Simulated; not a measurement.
# Geometry relaxation, with input and output: GaAs (part 1 of 2)

- system: GaAs (slab, 6 atoms in the cell)
- method: DFT PBE, scalar-relativistic, plane waves, PAW, PAW set soft_1, no spin polarisation

The structure derives from an entry of the Crystallography Open Database. The input holds or restrains some coordinates. Forces given for the steps count only the free coordinates.

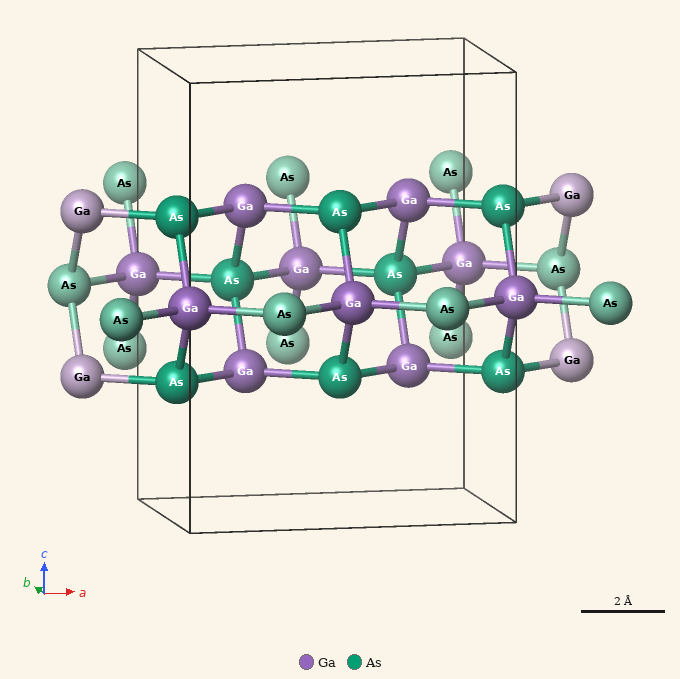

The structure as given in the input (ball-and-stick view of the 2 × 1 repeat of the cell, with the vacuum cut short, seen slightly off an axis; neighbours outside the cell are drawn fainter). An atom can appear more than once, as a periodic image.

### Input
```yaml
crystal:
  lattice:
    - [4.0629609251, 0.0, 0.0]
    - [0.0, 5.7458944437, 0.0]
    - [0.0, 0.0, 18.0629609251]
  atoms:
    - { symbol: Ga, position: [0.5, 0.5, 0.3875333634] }
    - { symbol: As, position: [0.0, 0.25, 0.3875333634] }
    - { symbol: Ga, position: [0.0, 0.0, 0.5] }
    - { symbol: As, position: [0.5, 0.75, 0.5] }
    - { symbol: Ga, position: [0.5, 0.5, 0.6124666366] }
    - { symbol: As, position: [0.0, 0.25, 0.6124666366] }
basis:
  ecutwfc: 420
kpoints:
  mp_grid: { grid: [7, 5, 1] }
hamiltonian:
  xc: pbe
  pseudopotentials: { kind: paw, paw: { folder: soft_1 } }
scf:
  occupations: { method: gaussian, width: 0.05 }
output:
  forces: true
  eigenvalues: true
relax:
  adjacent_minimum: "off"
  f_tol: 0.03
  max_steps: 50
  constraints: [{ sites: [0, 1] }]
efield:
  axis: 3
  dipole_correction: true
  ramp_width: 0.04
```

Hardware: 4 threads of Intel Xeon (Granite Rapids), 32 GiB of memory available, shared host.

Launched with:
```bash
dft run input.yaml --threads 4 --pin off --max-ram 12288MiB --backend cpu --events-out ev --progress --plain --runs-dir out
```

### Log
```
Engine: dft, x86_64-unknown-linux-gnu
Pseudopotentials: kind: paw
Pseudopotential: Ga, paw, valence charge 13, recommended cutoff 420 eV (normal), [file]
Pseudopotential: As, paw, valence charge 15, recommended cutoff 420 eV (normal), [file]
Functional definition: PBE
  parameter kappa = 0.804
  parameter beta = 0.06672455060314922
  exchange = pbe_x(kappa = kappa, mu = beta*pi^2/3)
  correlation = pbe_c(beta = beta)
Crystal: 6 atoms, lattice volume = 421.686 Å³
Basis set: ecut = 420 eV, 8287 PW (Γ), exchange–correlation on 60×80×250 points (8 copies of the dense FFT grid, shifted against one another)
Bands: 51, of which v1, the nominal top of the filled ones, is band 42 counted from 1 (41 counted from 0)
Symmetry: 2 space group operations
k-points: 12 of 35 (time reversal used)
Non-local potential: Ga, projectors of the file, l = 0: 2, l = 1: 2, l = 2: 3, l = 3: 1
Non-local potential: As, projectors of the file, l = 0: 2, l = 1: 2, l = 2: 3, l = 3: 1
PAW form: soft (Blöchl's): semilocal exchange-correlation on the pseudo side does not see the compensation charge
PAW one-centre angular grid: Ga, 590 points (default); XC on 64 Gauss nodes
PAW one-centre angular grid: As, 590 points (default); XC on 64 Gauss nodes
Initial density: superposition of atomic densities (neutral atoms: chi_scale 0, normalization atom)
Initial wavefunctions: pseudopotential atomic-orbital guess
Functional: x = pbe(κ = 0.804, μ = 0.2195149727645171), c = pbe(β = 0.06672455060314922)
SCF iter   1: F=—  HF=-25917.607288 eV  |F-HF|=—  |Δ(HF+E_count)|=         —  Δρ=2.30e-2  dr2=4.18e0  ethr=3.10e-3  p=0.000 e·Å  D=1.39e-14 V/Å  ΔV_dip=-0.00 eV  dr2_dipole=1.73e-9  V_vac-E_F(+/−)=5.92/5.92 eV  ⟨swp⟩=7.0  Hψ=2393  notcnv=0  defer=3
efield: sawtooth ramp at fractional position 0.9800 (placed from the atoms, in the widest stretch of the axis that holds none; the zero of the levels goes with the place), width 0.0400; the density the first Hamiltonian is built on has a dipole p = 0.000 e·Å; the dipole correction subtracts the counter field D = 1.39e-14 V/Å, which shifts the + side's vacuum level by -0.00 eV against the − side's; the planar-averaged density in the ramp window peaks in size at 4.1e-6 e/Å³
preconditioner: auto → Resta (q_TF=auto, 2.085 Å⁻¹)  ε∞=2.0  [insulator: Δε(μ)=0.620 eV  Ē_g=13.445 eV  σ=0.050 eV  W_gap=1.00  n_scr=70 (ndim 8)  ℏωp=13.3 eV  f_vac=0.587  D(μ)=0.00/eV (n_scr^D=0)  ε∞_Penn≈2.0  vacuum switching on, ρ_ref=1.3e-2 e/Å³]
SCF iter   2: F=—  HF=-25916.670310 eV  |F-HF|=—  |Δ(HF+E_count)|=   9.37e-1  Δρ=1.01e-2  dr2=5.42e-1  ethr=3.10e-3  p=0.000 e·Å  D=9.72e-6 V/Å  ΔV_dip=-0.00 eV  dr2_dipole=8.44e-8  V_vac-E_F(+/−)=4.96/4.96 eV  ⟨swp⟩=3.3  Hψ=1038  notcnv=0  defer=38
preconditioner: auto → LDOS  [insulator: Δε(μ)=0.057 eV  Ē_g=13.825 eV  σ=0.050 eV  W_gap=0.56  n_scr=70 (ndim 8)  ℏωp=13.3 eV  f_vac=0.594  D(μ)=7.45/eV (n_scr^D=38)  ε∞_Penn≈1.9  β→1.0]
SCF iter   3: F=—  HF=-25916.602716 eV  |F-HF|=—  |Δ(HF+E_count)|=   6.76e-2  Δρ=3.22e-3  dr2=6.77e-2  ethr=6.45e-4  p=0.000 e·Å  D=5.19e-6 V/Å  ΔV_dip=-0.00 eV  dr2_dipole=1.80e-8  V_vac-E_F(+/−)=4.96/4.96 eV  ⟨swp⟩=3.0  Hψ=1145  notcnv=0  defer=38
SCF iter   4: F=—  HF=-25916.601163 eV  |F-HF|=—  |Δ(HF+E_count)|=   1.55e-3  Δρ=1.78e-3  dr2=1.38e-2  ethr=8.05e-5  p=0.000 e·Å  D=3.66e-6 V/Å  ΔV_dip=-0.00 eV  dr2_dipole=7.02e-9  V_vac-E_F(+/−)=4.85/4.85 eV  ⟨swp⟩=2.2  Hψ=1150  notcnv=0  defer=38
SCF iter   5: F=—  HF=-25916.598050 eV  |F-HF|=—  |Δ(HF+E_count)|=   3.11e-3  Δρ=5.97e-4  dr2=2.36e-3  ethr=1.65e-5  p=0.000 e·Å  D=3.04e-6 V/Å  ΔV_dip=-0.00 eV  dr2_dipole=4.51e-9  V_vac-E_F(+/−)=4.79/4.79 eV  ⟨swp⟩=2.0  Hψ=989  notcnv=0  defer=38
SCF iter   6: F=—  HF=-25916.598115 eV  |F-HF|=—  |Δ(HF+E_count)|=   6.47e-5  Δρ=2.51e-4  dr2=5.90e-4  ethr=2.81e-6  p=0.000 e·Å  D=2.21e-6 V/Å  ΔV_dip=-0.00 eV  dr2_dipole=2.91e-9  V_vac-E_F(+/−)=4.76/4.76 eV  ⟨swp⟩=2.0  Hψ=1019  notcnv=0  defer=38
SCF iter   7: F=—  HF=-25916.598144 eV  |F-HF|=—  |Δ(HF+E_count)|=   2.87e-5  Δρ=7.72e-5  dr2=4.51e-5  ethr=7.03e-7  p=0.000 e·Å  D=1.43e-6 V/Å  ΔV_dip=-0.00 eV  dr2_dipole=1.40e-9  V_vac-E_F(+/−)=4.75/4.75 eV  ⟨swp⟩=2.0  Hψ=899  notcnv=0  defer=38
SCF iter   8: F=-25916.598136 eV  HF=-25916.598145 eV  |F-HF|=9.23e-6  |Δ(HF+E_count)|=   9.55e-7  Δρ=4.85e-5  dr2=1.75e-5  ethr=2.68e-8  p=0.000 e·Å  D=1.09e-6 V/Å  ΔV_dip=-0.00 eV  dr2_dipole=8.27e-10  V_vac-E_F(+/−)=4.75/4.75 eV  ⟨swp⟩=13.5  Hψ=2994  notcnv=0
SCF 1 converged in 8 iterations: F = -25916.598136 eV  dr2 = 1.75e-5
  greatest PAW one-centre occupation: 0.999 electrons in one spin orbital (limit 2), on the As atom at site 5 (counted from 0), in its partial waves of l = 2
relax step   1: F+E_penalty+E_count = -25916.59813561 eV  Δ(F+E_penalty+E_count) = +0.000e0 eV  max|allowed force component| = 1.179e0 eV/Å  Δτ_max = 0.0000 Å  (8 SCF iters, dr2 threshold 2.25e-5 eV, accepted)
Initial density: handed on by an earlier stage of this run
Initial wavefunctions: those handed on with the density
iter 1 solved again at ethr=1.55e-4 eV; its pass at ethr=3.10e-3 eV (dr2=1.30e-1 eV) is discarded
SCF iter   1: F=—  HF=-25917.175077 eV  |F-HF|=—  |Δ(HF+E_count)|=         —  Δρ=7.45e-3  dr2=1.31e-1  ethr=1.55e-4  p=0.000 e·Å  D=1.82e-6 V/Å  ΔV_dip=-0.00 eV  dr2_dipole=1.36e-5  V_vac-E_F(+/−)=4.80/4.80 eV  ⟨swp⟩=1.5  Hψ=2277  notcnv=0  defer=34
efield: sawtooth ramp at fractional position 0.9800 (handed on by an earlier solve), width 0.0400; the density the first Hamiltonian is built on has a dipole p = 0.000 e·Å; the dipole correction subtracts the counter field D = 1.82e-6 V/Å, which shifts the + side's vacuum level by -0.00 eV against the − side's; the planar-averaged density in the ramp window peaks in size at 4.9e-6 e/Å³
preconditioner: auto → Resta (q_TF=auto, 2.085 Å⁻¹)  ε∞=1.9  [insulator: Δε(μ)=0.360 eV  Ē_g=13.749 eV  σ=0.050 eV  W_gap=1.00  n_scr=70 (ndim 8)  ℏωp=13.3 eV  f_vac=0.604  D(μ)=0.00/eV (n_scr^D=0)  ε∞_Penn≈1.9  vacuum switching on, ρ_ref=1.4e-2 e/Å³]
SCF iter   2: F=—  HF=-25917.151794 eV  |F-HF|=—  |Δ(HF+E_count)|=   2.33e-2  Δρ=3.38e-3  dr2=2.57e-2  ethr=1.55e-4  p=-0.001 e·Å  D=-5.87e-4 V/Å  ΔV_dip=0.01 eV  dr2_dipole=3.88e-3  V_vac-E_F(+/−)=4.81/4.80 eV  ⟨swp⟩=3.0  Hψ=794  notcnv=0  defer=34
SCF iter   3: F=—  HF=-25917.157302 eV  |F-HF|=—  |Δ(HF+E_count)|=   5.51e-3  Δρ=1.57e-3  dr2=6.38e-2  ethr=3.06e-5  p=-0.046 e·Å  D=-1.96e-2 V/Å  ΔV_dip=0.35 eV  dr2_dipole=2.69e-2  V_vac-E_F(+/−)=5.02/4.66 eV  ⟨swp⟩=3.2  Hψ=1060  notcnv=0  defer=34
SCF iter   4: F=—  HF=-25917.153214 eV  |F-HF|=—  |Δ(HF+E_count)|=   4.09e-3  Δρ=8.46e-4  dr2=2.04e-2  ethr=3.06e-5  p=-0.002 e·Å  D=-8.02e-4 V/Å  ΔV_dip=0.01 eV  dr2_dipole=8.91e-3  V_vac-E_F(+/−)=4.83/4.81 eV  ⟨swp⟩=2.4  Hψ=758  notcnv=0  defer=36
SCF iter   5: F=—  HF=-25917.151142 eV  |F-HF|=—  |Δ(HF+E_count)|=   2.07e-3  Δρ=3.06e-4  dr2=1.62e-3  ethr=2.43e-5  p=-0.015 e·Å  D=-6.39e-3 V/Å  ΔV_dip=0.12 eV  dr2_dipole=6.60e-4  V_vac-E_F(+/−)=4.88/4.77 eV  ⟨swp⟩=1.2  Hψ=639  notcnv=0  defer=36
SCF iter   6: F=-25917.151038 eV  HF=-25917.151074 eV  |F-HF|=3.62e-5  |Δ(HF+E_count)|=   6.83e-5  Δρ=8.40e-5  dr2=4.71e-5  ethr=1.03e-7  p=-0.019 e·Å  D=-8.16e-3 V/Å  ΔV_dip=0.15 eV  dr2_dipole=1.15e-5  V_vac-E_F(+/−)=4.90/4.75 eV  ⟨swp⟩=11.8  Hψ=3012  notcnv=0
SCF 2 converged in 6 iterations: F = -25917.151038 eV  dr2 = 4.71e-5
relax step   2: F+E_penalty+E_count = -25917.15103792 eV  Δ(F+E_penalty+E_count) = -5.529e-1 eV  max|allowed force component| = 7.498e-1 eV/Å  Δτ_max = 0.1990 Å  (6 SCF iters, dr2 threshold 8.68e-5 eV, accepted)
SCF iter   1: F=—  HF=-25917.432740 eV  |F-HF|=—  |Δ(HF+E_count)|=         —  Δρ=7.28e-3  dr2=8.10e-2  ethr=1.31e-3  p=-0.019 e·Å  D=-8.16e-3 V/Å  ΔV_dip=0.15 eV  dr2_dipole=6.70e-4  V_vac-E_F(+/−)=4.79/4.64 eV  ⟨swp⟩=4.8  Hψ=1568  notcnv=0  defer=30
efield: sawtooth ramp at fractional position 0.9800 (handed on by an earlier solve), width 0.0400; the density the first Hamiltonian is built on has a dipole p = -0.019 e·Å; the dipole correction subtracts the counter field D = -8.16e-3 V/Å, which shifts the + side's vacuum level by +0.15 eV against the − side's; the planar-averaged density in the ramp window peaks in size at 1.5e-6 e/Å³
preconditioner: auto → Resta (q_TF=auto, 2.085 Å⁻¹)  ε∞=1.9  [insulator: Δε(μ)=0.401 eV  Ē_g=13.746 eV  σ=0.050 eV  W_gap=1.00  n_scr=70 (ndim 8)  ℏωp=13.3 eV  f_vac=0.607  D(μ)=0.00/eV (n_scr^D=0)  ε∞_Penn≈1.9  vacuum switching on, ρ_ref=1.4e-2 e/Å³]
SCF iter   2: F=—  HF=-25917.425515 eV  |F-HF|=—  |Δ(HF+E_count)|=   7.23e-3  Δρ=3.44e-3  dr2=3.14e-2  ethr=9.64e-5  p=-0.005 e·Å  D=-2.13e-3 V/Å  ΔV_dip=0.04 eV  dr2_dipole=8.25e-3  V_vac-E_F(+/−)=4.69/4.65 eV  ⟨swp⟩=3.2  Hψ=1071  notcnv=0  defer=47
SCF iter   3: F=—  HF=-25917.435335 eV  |F-HF|=—  |Δ(HF+E_count)|=   9.82e-3  Δρ=1.69e-3  dr2=9.35e-2  ethr=3.74e-5  p=-0.069 e·Å  D=-2.97e-2 V/Å  ΔV_dip=0.54 eV  dr2_dipole=4.14e-2  V_vac-E_F(+/−)=4.99/4.45 eV  ⟨swp⟩=3.0  Hψ=734  notcnv=0  defer=47
SCF iter   4: F=—  HF=-25917.424605 eV  |F-HF|=—  |Δ(HF+E_count)|=   1.07e-2  Δρ=3.67e-4  dr2=2.46e-3  ethr=3.74e-5  p=-0.027 e·Å  D=-1.15e-2 V/Å  ΔV_dip=0.21 eV  dr2_dipole=6.06e-4  V_vac-E_F(+/−)=4.80/4.59 eV  ⟨swp⟩=2.6  Hψ=748  notcnv=0  defer=47
SCF iter   5: F=—  HF=-25917.424283 eV  |F-HF|=—  |Δ(HF+E_count)|=   3.22e-4  Δρ=1.82e-4  dr2=1.50e-4  ethr=2.92e-6  p=-0.031 e·Å  D=-1.34e-2 V/Å  ΔV_dip=0.24 eV  dr2_dipole=2.18e-6  V_vac-E_F(+/−)=4.80/4.56 eV  ⟨swp⟩=2.0  Hψ=821  notcnv=0  defer=47
SCF iter   6: F=-25917.424302 eV  HF=-25917.424319 eV  |F-HF|=1.72e-5  |Δ(HF+E_count)|=   3.54e-5  Δρ=5.66e-5  dr2=2.11e-5  ethr=4.18e-8  p=-0.032 e·Å  D=-1.35e-2 V/Å  ΔV_dip=0.24 eV  dr2_dipole=1.34e-7  V_vac-E_F(+/−)=4.80/4.56 eV  ⟨swp⟩=10.8  Hψ=3099  notcnv=0
SCF 3 converged in 6 iterations: F = -25917.424302 eV  dr2 = 2.11e-5
relax step   3: F+E_penalty+E_count = -25917.42430162 eV  Δ(F+E_penalty+E_count) = -2.733e-1 eV  max|allowed force component| = 3.535e-1 eV/Å  Δτ_max = 0.1950 Å  (6 SCF iters, dr2 threshold 3.51e-5 eV, accepted)
SCF iter   1: F=—  HF=-25917.497122 eV  |F-HF|=—  |Δ(HF+E_count)|=         —  Δρ=7.59e-3  dr2=9.62e-2  ethr=1.34e-3  p=-0.032 e·Å  D=-1.35e-2 V/Å  ΔV_dip=0.24 eV  dr2_dipole=2.72e-4  V_vac-E_F(+/−)=4.72/4.48 eV  ⟨swp⟩=4.8  Hψ=1628  notcnv=0  defer=26
efield: sawtooth ramp at fractional position 0.9800 (handed on by an earlier solve), width 0.0400; the density the first Hamiltonian is built on has a dipole p = -0.032 e·Å; the dipole correction subtracts the counter field D = -1.35e-2 V/Å, which shifts the + side's vacuum level by +0.24 eV against the − side's; the planar-averaged density in the ramp window peaks in size at 2.7e-6 e/Å³
preconditioner: auto → Resta (q_TF=auto, 2.085 Å⁻¹)  ε∞=1.9  [insulator: Δε(μ)=0.454 eV  Ē_g=13.733 eV  σ=0.050 eV  W_gap=1.00  n_scr=70 (ndim 8)  ℏωp=13.3 eV  f_vac=0.610  D(μ)=0.00/eV (n_scr^D=0)  ε∞_Penn≈1.9  vacuum switching on, ρ_ref=1.4e-2 e/Å³]
SCF iter   2: F=—  HF=-25917.491924 eV  |F-HF|=—  |Δ(HF+E_count)|=   5.20e-3  Δρ=3.66e-3  dr2=2.44e-2  ethr=1.15e-4  p=-0.023 e·Å  D=-1.00e-2 V/Å  ΔV_dip=0.18 eV  dr2_dipole=2.11e-3  V_vac-E_F(+/−)=4.68/4.50 eV  ⟨swp⟩=2.0  Hψ=771  notcnv=0  defer=45
SCF iter   3: F=—  HF=-25917.508356 eV  |F-HF|=—  |Δ(HF+E_count)|=   1.64e-2  Δρ=1.51e-3  dr2=1.14e-1  ethr=2.91e-5  p=-0.082 e·Å  D=-3.53e-2 V/Å  ΔV_dip=0.64 eV  dr2_dipole=5.27e-2  V_vac-E_F(+/−)=4.94/4.30 eV  ⟨swp⟩=3.0  Hψ=885  notcnv=0  defer=45
SCF iter   4: F=—  HF=-25917.493680 eV  |F-HF|=—  |Δ(HF+E_count)|=   1.47e-2  Δρ=3.68e-4  dr2=3.09e-3  ethr=2.91e-5  p=-0.028 e·Å  D=-1.22e-2 V/Å  ΔV_dip=0.22 eV  dr2_dipole=1.29e-3  V_vac-E_F(+/−)=4.69/4.47 eV  ⟨swp⟩=3.0  Hψ=765  notcnv=0  defer=45
SCF iter   5: F=—  HF=-25917.493198 eV  |F-HF|=—  |Δ(HF+E_count)|=   4.82e-4  Δρ=1.48e-4  dr2=6.52e-5  ethr=3.68e-6  p=-0.035 e·Å  D=-1.52e-2 V/Å  ΔV_dip=0.27 eV  dr2_dipole=3.14e-6  V_vac-E_F(+/−)=4.73/4.45 eV  ⟨swp⟩=2.0  Hψ=910  notcnv=0  defer=45
SCF iter   6: F=-25917.493200 eV  HF=-25917.493204 eV  |F-HF|=3.44e-6  |Δ(HF+E_count)|=   5.21e-6  Δρ=4.34e-5  dr2=7.45e-6  ethr=3.31e-8  p=-0.036 e·Å  D=-1.55e-2 V/Å  ΔV_dip=0.28 eV  dr2_dipole=2.59e-8  V_vac-E_F(+/−)=4.73/4.45 eV  ⟨swp⟩=12.4  Hψ=2928  notcnv=0
SCF 4 converged in 6 iterations: F = -25917.493200 eV  dr2 = 7.45e-6
relax step   4: F+E_penalty+E_count = -25917.49320022 eV  Δ(F+E_penalty+E_count) = -6.890e-2 eV  max|allowed force component| = 1.806e-1 eV/Å  Δτ_max = 0.1938 Å  (6 SCF iters, dr2 threshold 2.78e-5 eV, accepted)
SCF iter   1: F=—  HF=-25917.499781 eV  |F-HF|=—  |Δ(HF+E_count)|=         —  Δρ=1.13e-3  dr2=2.05e-3  ethr=2.41e-5  p=-0.036 e·Å  D=-1.55e-2 V/Å  ΔV_dip=0.28 eV  dr2_dipole=1.97e-6  V_vac-E_F(+/−)=4.73/4.45 eV  ⟨swp⟩=3.0  Hψ=1317  notcnv=0  defer=45
efield: sawtooth ramp at fractional position 0.9800 (handed on by an earlier solve), width 0.0400; the density the first Hamiltonian is built on has a dipole p = -0.036 e·Å; the dipole correction subtracts the counter field D = -1.55e-2 V/Å, which shifts the + side's vacuum level by +0.28 eV against the − side's; the planar-averaged density in the ramp window peaks in size at 3.1e-6 e/Å³
preconditioner: auto → Resta (q_TF=auto, 2.085 Å⁻¹)  ε∞=1.9  [insulator: Δε(μ)=0.465 eV  Ē_g=13.717 eV  σ=0.050 eV  W_gap=1.00  n_scr=70 (ndim 8)  ℏωp=13.3 eV  f_vac=0.611  D(μ)=0.00/eV (n_scr^D=0)  ε∞_Penn≈1.9  vacuum switching on, ρ_ref=1.4e-2 e/Å³]
SCF iter   2: F=—  HF=-25917.499658 eV  |F-HF|=—  |Δ(HF+E_count)|=   1.23e-4  Δρ=5.49e-4  dr2=4.54e-4  ethr=2.44e-6  p=-0.035 e·Å  D=-1.51e-2 V/Å  ΔV_dip=0.27 eV  dr2_dipole=2.76e-8  V_vac-E_F(+/−)=4.73/4.46 eV  ⟨swp⟩=2.0  Hψ=748  notcnv=0  defer=45
SCF iter   3: F=—  HF=-25917.499753 eV  |F-HF|=—  |Δ(HF+E_count)|=   9.43e-5  Δρ=7.77e-5  dr2=2.83e-5  ethr=5.41e-7  p=-0.036 e·Å  D=-1.53e-2 V/Å  ΔV_dip=0.28 eV  dr2_dipole=8.99e-9  V_vac-E_F(+/−)=4.73/4.46 eV  ⟨swp⟩=2.0  Hψ=889  notcnv=0  defer=45
SCF iter   4: F=-25917.499744 eV  HF=-25917.499751 eV  |F-HF|=7.13e-6  |Δ(HF+E_count)|=   1.84e-6  Δρ=3.16e-5  dr2=6.26e-6  ethr=8.63e-9  p=-0.036 e·Å  D=-1.53e-2 V/Å  ΔV_dip=0.28 eV  dr2_dipole=4.05e-7  V_vac-E_F(+/−)=4.74/4.46 eV  ⟨swp⟩=12.3  Hψ=3254  notcnv=0
SCF 5 converged in 4 iterations: F = -25917.499744 eV  dr2 = 6.26e-6
relax step   5: F+E_penalty+E_count = -25917.49974373 eV  Δ(F+E_penalty+E_count) = -6.544e-3 eV  max|allowed force component| = 5.798e-2 eV/Å  Δτ_max = 0.0387 Å  (4 SCF iters, dr2 threshold 7.25e-6 eV, accepted)
```
